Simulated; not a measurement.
# LaAsRh: a La atom hops into a vacancy

Aim: the barrier for La16 to jump 4.34 Å into the empty La site beside it, in a 2×2×1 supercell of LaAsRh with one La atom removed. The band relaxes its own ends first.

Method: DFT PBE, plane waves, PAW, scalar-relativistic, no spin polarisation.

**1. The system as given**

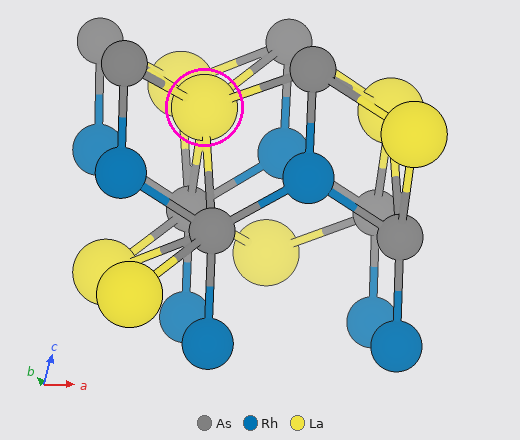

Start, viewed from a free direction; arsenic grey, rhodium blue, lanthanum yellow. Each atom of the cell is drawn once, at one copy chosen for all pictures, so bonds across the cell's faces may be missing. Ringed: La16.

The empty site lies at (4.25, 10.62, -2.57) Å, and La16 starts at (4.26, 8.48, -6.35) Å. All atoms were shaken by about 0.02 Å to break the symmetry.

Structure file:

```xyz
23
Lattice="0.0000 8.4815 0.0000 8.4815 0.0000 0.0000 2.1204 2.1204 -7.5710" Properties=species:S:1:pos:R:3 pbc="T T T"
As   -0.0073    0.0346    0.0483
As    2.1237    4.2709   -3.7482
Rh    2.1174    2.1402   -5.0545
Rh    2.1111    4.2743   -1.2663
La    4.2294    4.2388   -6.3521
As    4.2382    0.0210   -0.0411
As    6.3472    4.2527   -3.7698
Rh    6.3647    2.1062   -5.0826
Rh    6.3802    4.2663   -1.2768
La    8.5075    4.2371   -6.3470
La    8.4894    2.0682   -2.5527
As    0.0097    4.2231   -0.0002
As    2.1173    8.4717   -3.8073
Rh    2.1264    6.3496   -5.0888
Rh    2.0867    8.4583   -1.2440
La    4.2598    8.4782   -6.3472
La    4.2233    6.3619   -2.5605
As    4.2549    4.2090    0.0195
As    6.3672    8.4898   -3.7712
Rh    6.3732    6.3739   -5.0797
Rh    6.3830    8.4852   -1.3106
La    8.4438    8.4691   -6.3481
La    8.5072    6.3730   -2.5829
```

**2. Relaxing the ends and the band**

crystal.atoms is the first end and neb.final_atoms the second, which differs in La16 alone.

The input, input.yaml:

```yaml
crystal:
  lattice:
    - [0.0, 8.481494, 2.8e-07]
    - [8.481494, 0.0, 2.8e-07]
    - [2.12037375, 2.12037375, -7.57095386]
  atoms:
    - { symbol: As, position: [0.00567953, 0.00073689, -0.0063854] }
    - { symbol: As, position: [0.37979051, 0.12662454, 0.49507066] }
    - { symbol: Rh, position: [0.08543125, 0.08274682, 0.66761884] }
    - { symbol: Rh, position: [0.46213586, 0.20709303, 0.16726153] }
    - { symbol: La, position: [0.29001874, 0.28891625, 0.83900581] }
    - { symbol: As, position: [0.00112157, 0.49834601, 0.00543192] }
    - { symbol: As, position: [0.37692837, 0.6238737, 0.49792945] }
    - { symbol: Rh, position: [0.08049785, 0.58259068, 0.67133036] }
    - { symbol: Rh, position: [0.46084936, 0.71009259, 0.16864492] }
    - { symbol: La, position: [0.28998137, 0.79347652, 0.83834206] }
    - { symbol: La, position: [0.15956004, 0.91663647, 0.33717409] }
    - { symbol: As, position: [0.49791649, 0.00113607, 2.312e-05] }
    - { symbol: As, position: [0.87312795, 0.12391365, 0.50288716] }
    - { symbol: Rh, position: [0.58060613, 0.08266873, 0.67215212] }
    - { symbol: Rh, position: [0.95618383, 0.20495002, 0.16430898] }
    - { symbol: La, position: [0.79001895, 0.29265779, 0.83836115] }
    - { symbol: La, position: [0.66554163, 0.41339105, 0.33820012] }
    - { symbol: As, position: [0.49690505, 0.50230927, -0.00258219] }
    - { symbol: As, position: [0.87645105, 0.6261915, 0.498108] }
    - { symbol: Rh, position: [0.58377351, 0.58368325, 0.67095061] }
    - { symbol: Rh, position: [0.95716528, 0.70930286, 0.17310805] }
    - { symbol: La, position: [0.78891422, 0.78593547, 0.83848146] }
    - { symbol: La, position: [0.66611257, 0.91774705, 0.34115851] }
kpoints:
  mp_grid: { grid: [2, 2, 2] }
magnetization:
  spin_polarized: false
scf:
  occupations: { method: fermi_dirac, width: 0.1 }
hamiltonian:
  pseudopotentials: { kind: paw }
  xc: pbe
basis:
  ecutwfc: 420
neb:
  images: 3
  relax_end_points: true
  climbing: true
  f_tol: 0.05
  max_iterations: 40
  order_check: false
  final_atoms:
    - { symbol: As, position: [0.00567953, 0.00073689, -0.0063854] }
    - { symbol: As, position: [0.37979051, 0.12662454, 0.49507066] }
    - { symbol: Rh, position: [0.08543125, 0.08274682, 0.66761884] }
    - { symbol: Rh, position: [0.46213586, 0.20709303, 0.16726153] }
    - { symbol: La, position: [0.29001874, 0.28891625, 0.83900581] }
    - { symbol: As, position: [0.00112157, 0.49834601, 0.00543192] }
    - { symbol: As, position: [0.37692837, 0.6238737, 0.49792945] }
    - { symbol: Rh, position: [0.08049785, 0.58259068, 0.67133036] }
    - { symbol: Rh, position: [0.46084936, 0.71009259, 0.16864492] }
    - { symbol: La, position: [0.28998137, 0.79347652, 0.83834206] }
    - { symbol: La, position: [0.15956004, 0.91663647, 0.33717409] }
    - { symbol: As, position: [0.49791649, 0.00113607, 2.312e-05] }
    - { symbol: As, position: [0.87312795, 0.12391365, 0.50288716] }
    - { symbol: Rh, position: [0.58060613, 0.08266873, 0.67215212] }
    - { symbol: Rh, position: [0.95618383, 0.20495002, 0.16430898] }
    - { symbol: La, position: [1.16677736, 0.4167437, 0.33912346] }
    - { symbol: La, position: [0.66554163, 0.41339105, 0.33820012] }
    - { symbol: As, position: [0.49690505, 0.50230927, -0.00258219] }
    - { symbol: As, position: [0.87645105, 0.6261915, 0.498108] }
    - { symbol: Rh, position: [0.58377351, 0.58368325, 0.67095061] }
    - { symbol: Rh, position: [0.95716528, 0.70930286, 0.17310805] }
    - { symbol: La, position: [0.78891422, 0.78593547, 0.83848146] }
    - { symbol: La, position: [0.66611257, 0.91774705, 0.34115851] }
```

Run with:

```
$ dft run input.yaml --threads 4 --pin off --max-ram 8192MiB --backend cpu --events-out ev --progress --plain --runs-dir out
```

Log, shortened:

```text
Warning: neb: disabling space-group detection — the band's intermediate images generally break the endpoint symmetry, so no spatial operation reduces the k-mesh or symmetrises the density, except that a semilocal band can use its path's symmetry ahead of convergence; time reversal is [...]
Warning: RAYON_NUM_THREADS=4 ignored (pool sized by the plan → 4); use --threads N
[...]
Pseudopotentials: kind: paw
Pseudopotential: As, paw, valence charge 15, recommended cutoff 420 eV (normal), As.paw
Pseudopotential: Rh, paw, valence charge 17, recommended cutoff 420 eV (normal), Rh.paw
Pseudopotential: La, paw, valence charge 11, recommended cutoff 420 eV (normal), La.paw
Functional definition: PBE
[...]
parallel-image band execution: 2 concurrent image workers
NEB image 0
Crystal: 23 atoms, lattice volume = 544.622 Å³
Basis set: ecut = 420 eV, 10603 PW (Γ), exchange–correlation on 120×120×120 points (8 copies of the dense FFT grid, shifted against one another)
Bands: 200, of which v1, the nominal top of the filled ones, is band 167 counted from 1 (166 counted from 0)
Symmetry: 1 space group operations
k-points: 8
[...]
SCF iter   1: F=—  HF=-133845.701298 eV  |F-HF|=—  |Δ(HF+E_count)|=         —  Δρ=5.03e-3  dr2=1.20e-1  ethr=1.77e-3  ⟨swp⟩=7.0  Hψ=5809  notcnv=0
[...]
NSCF: frozen V_eff on 8 k-points
NEB image 4
[...]
NSCF: frozen V_eff on 8 k-points
NEB end point (image 0): max|allowed force component| = 3.811e-1 eV/Å (the criterion of neb.relax_end_points is 1.000e-2)
NEB end point (image 4): max|allowed force component| = 4.135e-1 eV/Å (the criterion of neb.relax_end_points is 1.000e-2)
NEB image 0, for its relaxation
[...]
NEB image 0, for its relaxation
[...]
NEB image 0, for its relaxation
[...]
SCF iter   5: F=—  HF=-133845.804095 eV  |F-HF|=—  |Δ(HF+E_count)|=   8.77e-5  Δρ=1.09e-4  dr2=8.77e-5  ethr=3.77e-7  ⟨swp⟩=2.0  Hψ=2939  notcnv=0
```

**3. The log goes on**

The log, continued, shortened:

```text
SCF iter   6: F=—  HF=-133845.804124 eV  |F-HF|=—  |Δ(HF+E_count)|=   2.84e-5  Δρ=3.78e-5  dr2=1.09e-5  ethr=2.63e-8  ⟨swp⟩=2.0  Hψ=2095  notcnv=0
[...]
NEB image 0, for its relaxation
[...]
NEB image 0, for its relaxation
[...]
NEB image 0, for its relaxation
[...]
NEB image 0, for its relaxation
[...]
NEB image 0
[...]
NSCF: frozen V_eff on 8 k-points
NEB end point (image 0): relaxed in 49 SCF iterations, 0.125131 eV lower, largest move of an atom 0.111 Å; not tested for a saddle point
NEB image 4, for its relaxation
[...]
NEB image 4, for its relaxation
[...]
NEB image 4, for its relaxation
[...]
NEB image 4, for its relaxation
[...]
NEB image 4, for its relaxation
[...]
NEB image 4, for its relaxation
[...]
SCF iter   3: F=—  HF=-133845.819021 eV  |F-HF|=—  |Δ(HF+E_count)|=   4.70e-4  Δρ=1.18e-4  dr2=2.63e-4  ethr=7.27e-7  ⟨swp⟩=2.0  Hψ=2831  notcnv=0
```

**4. More of the same log**

The log, continued, shortened:

```text
SCF iter   4: F=—  HF=-133845.818980 eV  |F-HF|=—  |Δ(HF+E_count)|=   4.11e-5  Δρ=3.20e-5  dr2=9.12e-6  ethr=7.90e-8  ⟨swp⟩=2.0  Hψ=2546  notcnv=0
[...]
NEB image 4, for its relaxation
[...]
NEB image 4
[...]
NSCF: frozen V_eff on 8 k-points
NEB end point (image 4): relaxed in 46 SCF iterations, 0.110022 eV lower, largest move of an atom 0.080 Å; not tested for a saddle point
NEB image 1
[...]
NEB image 2
[...]
NEB image 3
[...]
SCF iter   8: F=-133844.100468 eV  HF=-133844.100468 eV  |F-HF|=2.12e-9  |Δ(HF+E_count)|=   1.10e-7  Δρ=1.98e-6  dr2=2.63e-8  ethr=3.00e-11  ⟨swp⟩=4.6  Hψ=5689  notcnv=0
[...]
NEB iter   1: max|band force component| = 4.262e0 eV/Å  barrier→ = 3.8916 eV  barrier← = 3.8917 eV  Δτ_max = 0.2000 Å  (44 SCF iters)
[...]
NEB iter   6: max|band force component| = 4.594e-2 eV/Å  barrier→ = 1.7444 eV  barrier← = 1.7445 eV  CI = image 2  Δτ_max = 0.0121 Å  (22 SCF iters)
[...]
    - { symbol: As, position: [0.8645163902036395, 0.09024951612216199, 0.4847580008996269] }
    - { symbol: Rh, position: [0.5815012903382475, 0.08973559538844192, 0.6665707308726001] }
    - { symbol: Rh, position: [0.9597095140178971, 0.2109568935435268, 0.1604074929252312] }
    - { symbol: La, position: [1.000765403554399, 0.3498555604509975, 0.6047187033120184] }
    - { symbol: La, position: [0.6582428865621314, 0.41556131259828993, 0.33606812123681] }
    - { symbol: As, position: [0.5156432777206816, 0.49760235034321576, -0.0003758533129849263] }
    - { symbol: As, position: [0.8590273179083691, 0.6670736545740334, 0.4923814267546729] }
    - { symbol: Rh, position: [0.5770158977533933, 0.5787923378280896, 0.6743297941103006] }
    - { symbol: Rh, position: [0.958106750245139, 0.7037069229089834, 0.17166710200292765] }
    - { symbol: La, position: [0.7827303791321697, 0.7902874235126985, 0.8412960086199157] }
    - { symbol: La, position: [0.657481570225367, 0.9240003357398522, 0.31440639004522475] }
```

Wall time 11 min (4 threads of Intel Xeon Platinum 8259CL at 2.50GHz (Skylake/Cascade Lake), shared host); peak memory 4 GiB.

**5. What the band shows**

Images 0 and 4 are the ends. Energies count from image 0; the path length is the program's own measure over all atoms.

| image | path (Å) | energy (eV) | La16 x y z (Å) | band force (eV/Å) |
| --- | --- | --- | --- | --- |
| 0 | 0.000 | 0.0000 | 4.25 8.51 -6.32 | - |
| 1 | 1.139 | 0.7721 | 4.25 9.12 -5.51 | 0.029 |
| 2* | 2.280 | 1.7423 | 4.25 9.77 -4.58 | 0.015 |
| 3 | 3.433 | 0.7862 | 4.24 10.29 -3.55 | 0.035 |
| 4 | 4.596 | -0.0001 | 4.22 10.59 -2.56 | - |

The star marks the climbing image.

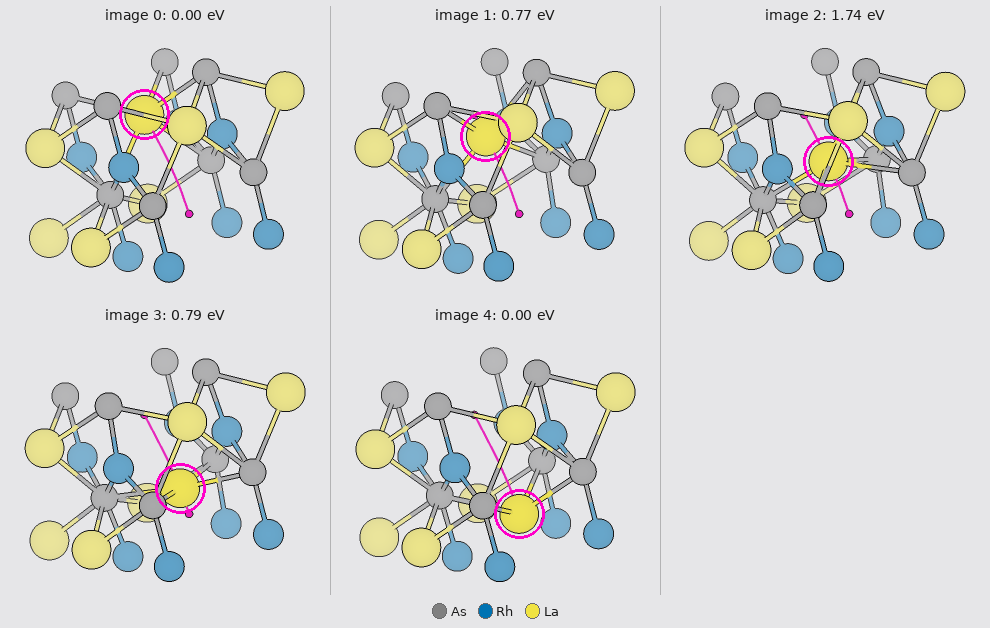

The images of the last band, seen slightly off an axis. Ringed: La16. The magenta line is the track of the ringed atom over the whole band, with dots at its ends. Each atom of the cell is drawn once, at one copy chosen for all pictures, so bonds across the cell's faces may be missing; the others are paled. Sticks join atoms closer than a bonding distance in each image.

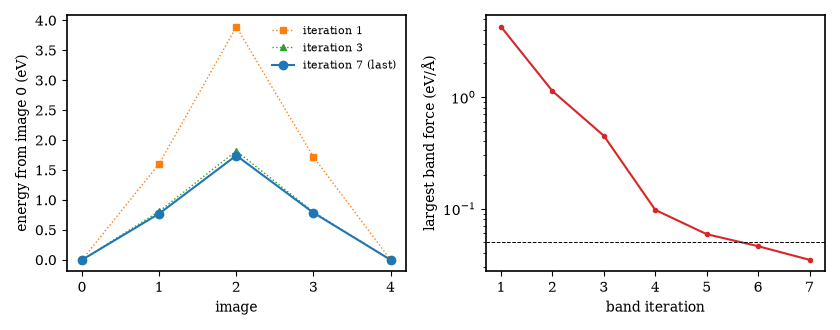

Left: energy of each image for early iterations and the last one (lines only join the points; early values far above the last band run off the scale). Right: the largest band force by iteration, with the threshold dashed.

How the highest energy settled:

| iteration | highest image above image 0 (eV) | largest band force (eV/Å) |
| --- | --- | --- |
| 1 | 3.8916 | 4.262 |
| 2 | 2.0612 | 1.130 |
| 3 | 1.8190 | 0.449 |
| 4 | 1.7545 | 0.097 |
| 5 | 1.7474 | 0.059 |
| 6 | 1.7444 | 0.046 |
| 7 | 1.7423 | 0.035 |

The band as a trajectory file:

```xyz
23
Lattice="0.000 8.481 0.000 8.481 0.000 0.000 2.120 2.120 -7.571" Properties=species:S:1:pos:R:3 pbc="T T T" image=0 dE=0.0000
As    0.007   -0.021   -0.014
As    2.092    4.235   -3.787
Rh    2.120    2.133   -5.113
Rh    2.120    4.184   -1.307
La    4.262    4.244   -6.321
As    4.238   -0.056    0.005
As    6.399    4.226   -3.750
Rh    6.336    2.130   -5.094
Rh    6.358    4.194   -1.261
La    8.470    4.217   -6.345
La    8.495    2.115   -2.571
As    0.009    4.255    0.002
As    2.087    8.482   -3.796
Rh    2.136    6.348   -5.076
Rh    2.122    8.540   -1.310
La    4.246    8.511   -6.321
La    4.244    6.372   -2.525
As    4.228    4.316    0.025
As    6.404    8.485   -3.791
Rh    6.339    6.338   -5.053
Rh    6.363    8.530   -1.296
La    8.490    8.509   -6.354
La    8.489    6.366   -2.513
23
Lattice="0.000 8.481 0.000 8.481 0.000 0.000 2.120 2.120 -7.571" Properties=species:S:1:pos:R:3 pbc="T T T" image=1 dE=0.7721
As   -0.018    0.042   -0.030
As    2.120    4.214   -3.822
Rh    1.937    2.130   -5.125
Rh    2.101    4.233   -1.363
La    4.276    4.396   -6.455
As    4.253   -0.044    0.028
As    6.341    4.239   -3.754
Rh    6.531    2.141   -5.058
Rh    6.370    4.224   -1.254
La    8.461    4.271   -6.362
La    8.496    2.142   -2.506
As    0.021    4.221    0.034
As    1.868    8.419   -3.693
Rh    2.190    6.354   -5.060
Rh    2.138    8.467   -1.220
La    4.247    9.119   -5.514
La    4.228    6.327   -2.515
As    4.201    4.378    0.002
As    6.645    8.389   -3.747
Rh    6.317    6.332   -5.106
Rh    6.329    8.490   -1.301
La    8.494    8.432   -6.366
La    8.506    6.273   -2.431
23
Lattice="0.000 8.481 0.000 8.481 0.000 0.000 2.120 2.120 -7.571" Properties=species:S:1:pos:R:3 pbc="T T T" image=2 dE=1.7423
As   -0.014    0.074   -0.022
As    2.123    4.217   -3.814
Rh    1.860    2.120   -5.135
Rh    2.104    4.220   -1.353
La    4.285    4.429   -6.522
As    4.244   -0.037   -0.004
As    6.331    4.236   -3.761
Rh    6.627    2.143   -5.110
Rh    6.374    4.216   -1.262
La    8.461    4.303   -6.335
La    8.478    2.153   -2.474
As    0.010    4.215    0.052
As    1.793    8.360   -3.670
Rh    2.174    6.345   -5.047
Rh    2.129    8.480   -1.214
La    4.250    9.770   -4.578
La    4.237    6.295   -2.544
As    4.220    4.373    0.003
As    6.702    8.330   -3.728
Rh    6.339    6.324   -5.105
Rh    6.332    8.490   -1.300
La    8.487    8.423   -6.369
La    8.504    6.243   -2.380
23
Lattice="0.000 8.481 0.000 8.481 0.000 0.000 2.120 2.120 -7.571" Properties=species:S:1:pos:R:3 pbc="T T T" image=3 dE=0.7862
As    0.021    0.068   -0.012
As    2.105    4.218   -3.807
Rh    1.923    2.088   -5.130
Rh    2.126    4.212   -1.338
La    4.272    4.361   -6.482
As    4.217   -0.002   -0.010
As    6.360    4.233   -3.760
Rh    6.552    2.106   -5.124
Rh    6.352    4.209   -1.259
La    8.468    4.305   -6.306
La    8.485    2.141   -2.489
As    0.008    4.218    0.035
As    1.864    8.392   -3.739
Rh    2.165    6.333   -5.060
Rh    2.139    8.495   -1.296
La    4.243   10.286   -3.552
La    4.241    6.324   -2.553
As    4.222    4.332    0.006
As    6.618    8.373   -3.747
Rh    6.338    6.324   -5.099
Rh    6.335    8.494   -1.261
La    8.486    8.452   -6.350
La    8.510    6.294   -2.398
23
Lattice="0.000 8.481 0.000 8.481 0.000 0.000 2.120 2.120 -7.571" Properties=species:S:1:pos:R:3 pbc="T T T" image=4 dE=-0.0001
As    0.002    0.046   -0.008
As    2.100    4.248   -3.802
Rh    2.168    2.122   -5.084
Rh    2.133    4.241   -1.331
La    4.234    4.255   -6.358
As    4.227    0.038    0.036
As    6.373    4.251   -3.784
Rh    6.314    2.118   -5.045
Rh    6.347    4.258   -1.290
La    8.485    4.249   -6.298
La    8.508    2.131   -2.569
As    0.001    4.205   -0.011
As    2.064    8.481   -3.779
Rh    2.181    6.365   -5.095
Rh    2.132    8.456   -1.307
La    4.217   10.592   -2.559
La    4.243    6.384   -2.538
As    4.234    4.214   -0.002
As    6.439    8.468   -3.760
Rh    6.303    6.362   -5.094
Rh    6.336    8.459   -1.267
La    8.494    8.484   -6.309
La    8.514    6.366   -2.533
```

**6. Summary of results**

| quantity | value |
| --- | --- |
| relaxation of the ends | 0.125 eV lower, moves up to 0.11 Å; 0.110 eV lower, moves up to 0.08 Å |
| barrier forwards | 1.74 eV |
| barrier backwards | 1.74 eV |
| second end relative to first | 0.000 eV |
| highest image | 2 of 0 to 4, climbing |
| band iterations | 7 |

**Reading.** The barrier from the first end is 1.74 eV, 67 times kT at 300 K; with a typical attempt rate of 10^13 per second that is roughly 10^-16 events a second. Both ends agree in energy to 1 meV. The input switches the test of curvatures off, so the top was not shown to be a first-order saddle. In 23 atoms the vacancy feels its images, and neither cell size nor mesh was tested.
